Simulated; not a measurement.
# How the atoms sit in YZr₃F₁₅

YZr₃F₁₅ in the monoclinic space group C2/c, a = 10.396 Å, b = 12.385 Å, c = 8.084 Å and β = 106.1°. The picture shows the structure after relaxing cell and atoms with PBEsol.

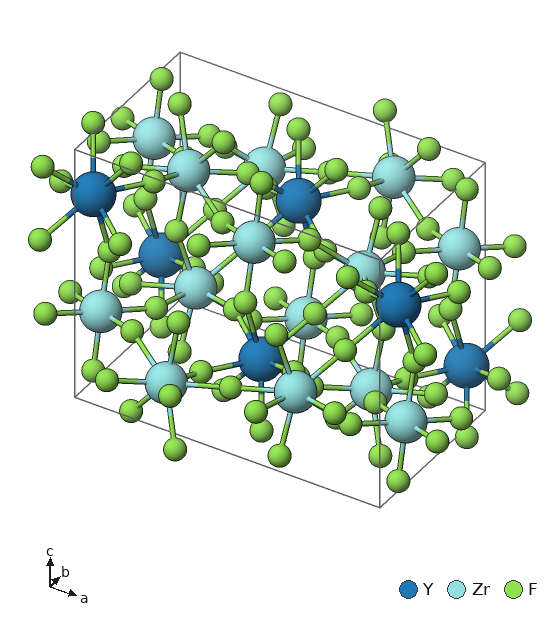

Thin lines mark the conventional cell. Atoms beyond the cell are drawn where they complete the neighbours of those inside.

Each Y has eight F neighbours, 2.22–2.29 Å away. Of the 12 Zr atoms in the cell, 4 have six F neighbours, 1.99–2.03 Å away, at the corners of an octahedron. The other 8 have eight F neighbours, 2.03–2.29 Å away. Taken together, the bonds run through the whole crystal in three dimensions.

With 4 formula units in a cell of 999.8 Å³ the density is 4.30 g/cm³. The run says nothing on whether this crystal structure is the stable one.

Run time: 2.8 min on 4 threads of AMD EPYC 9R14 (Zen 4), shared host (cell relaxation, PBEsol, YZr3F15, 38 atoms, k-mesh 4×4×4, cutoff 420 eV).
